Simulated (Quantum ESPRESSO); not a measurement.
# Which axis? Three views of V₂O₃

Karelianite (V₂O₃) (space group R3̄c, No. 167); a = 4.831 Å and c = 14.092 Å. This is the relaxed structure, by vdW-DF in Quantum ESPRESSO.

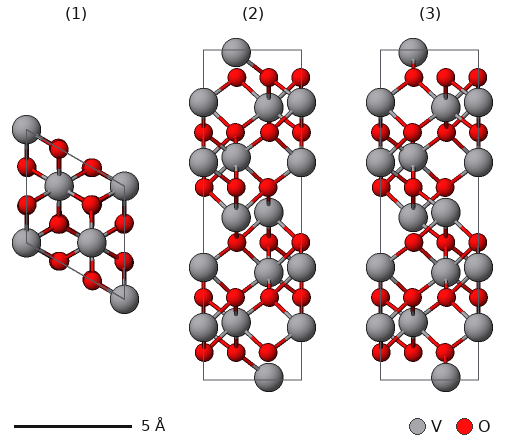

## Questions

1. Which panel looks down c?

## Answers

1. Panel (1). Down c the outline of a hexagonal cell is a rhombus with angles of 60° and 120°, 4.83 Å on a side. The other two show rectangles of 4.18 by 14.09 Å, since a and b make an angle of 120° and so one of them is seen foreshortened.

Atoms that lie behind one another merge in such a view: the 46 balls drawn show at 36 places down a, 36 places down b and 24 places down c.

The run (Quantum ESPRESSO's pw.x, cell relaxation, vdW-DF-cx, spin-polarised, V2O3, 10 atoms, k-mesh 6×6×6, cutoff 612.3 eV) took 19 min on 4 MPI ranks of Arm Neoverse V2, shared host.

[This study's Quantum ESPRESSO runs used version 7.5.]
